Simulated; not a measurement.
**ZrN: density, localisation and related maps**

```yaml
crystal:
  lattice:
    - [4.59471, 0.00000, 0.00000]
    - [0.00000, 4.59471, 0.00000]
    - [0.00000, 0.00000, 4.59471]
  atoms:
    - { symbol: Zr, position: [0.00000, 0.00000, 0.00000] }
    - { symbol: Zr, position: [0.50000, 0.50000, 0.00000] }
    - { symbol: Zr, position: [0.50000, 0.00000, 0.50000] }
    - { symbol: Zr, position: [0.00000, 0.50000, 0.50000] }
    - { symbol: N, position: [0.50000, 0.00000, 0.00000] }
    - { symbol: N, position: [0.00000, 0.50000, 0.00000] }
    - { symbol: N, position: [0.00000, 0.00000, 0.50000] }
    - { symbol: N, position: [0.50000, 0.50000, 0.50000] }
```

Space group Fm-3m; computed without spin polarisation.

These are results of an electronic-structure code, DFT PBE, scalar-relativistic, plane waves, PAW, not measurements.

The density is the valence pseudo-density of a PAW calculation; it isn't the true density close to the nuclei.

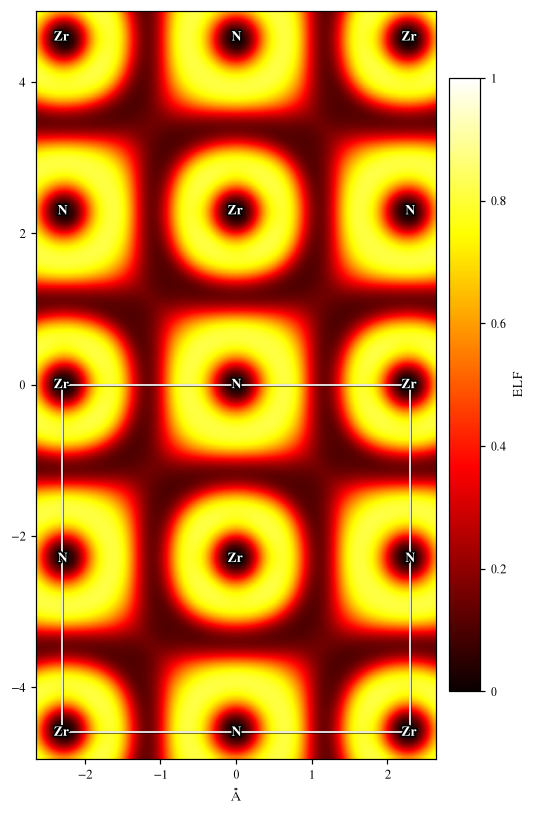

Figure 1. ELF on the (100) plane of the conventional cell.

> Read the bonding off the picture.

- The section cuts through Zr and N sites.
- Zr–N (2.30 Å): the ELF peaks at about 0.80 in the valence shell of N, 0.7 Å from its nucleus, and drops to about 0.15 between the two atoms; no shared electron pair shows on this line.
- The features right at Zr lie inside the PAW spheres, where the map follows smoothed inner orbitals and isn't to be read closely.

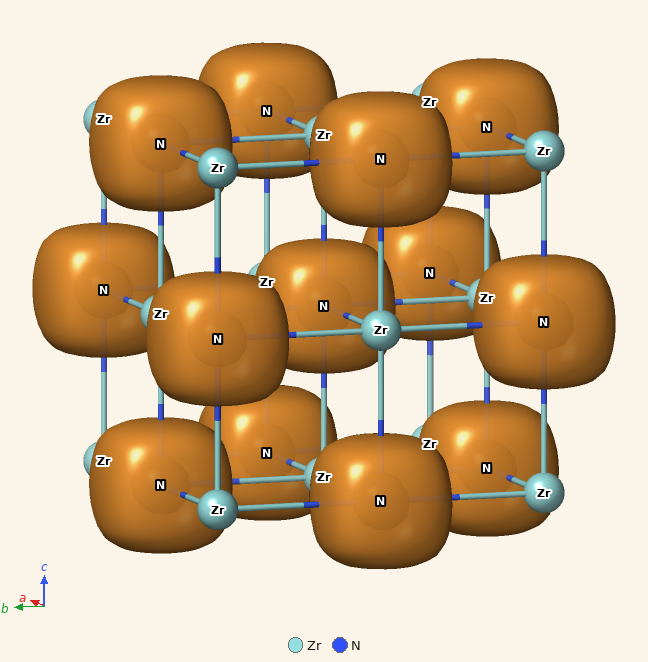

Figure 2. Isosurface of the ELF at 0.6 (orange), seen at an oblique angle. Core shells and regions of very low density are left out. Sticks mark near contacts.

> Where are the electrons localised?

At this value the surface marks out four regions wrapped around N (the valence shell of each), counted in one cell of 8 atoms. Regions shared between cells count once.

> Metal or insulator at this level of theory?

It is metallic or semimetallic at this level of theory: no gap opens.

The PBE single point behind this (2 atoms in its input) took 2.1 s (wall time) on one thread of Intel Xeon 6975P-C (Granite Rapids), with a peak memory of 0.38 GiB. Command: `dft run input.yaml --threads 1 --pin off --max-ram 2048MiB --backend cpu --events-out ev --progress --plain --runs-dir out`. The host was shared with other jobs. The program was a development build.
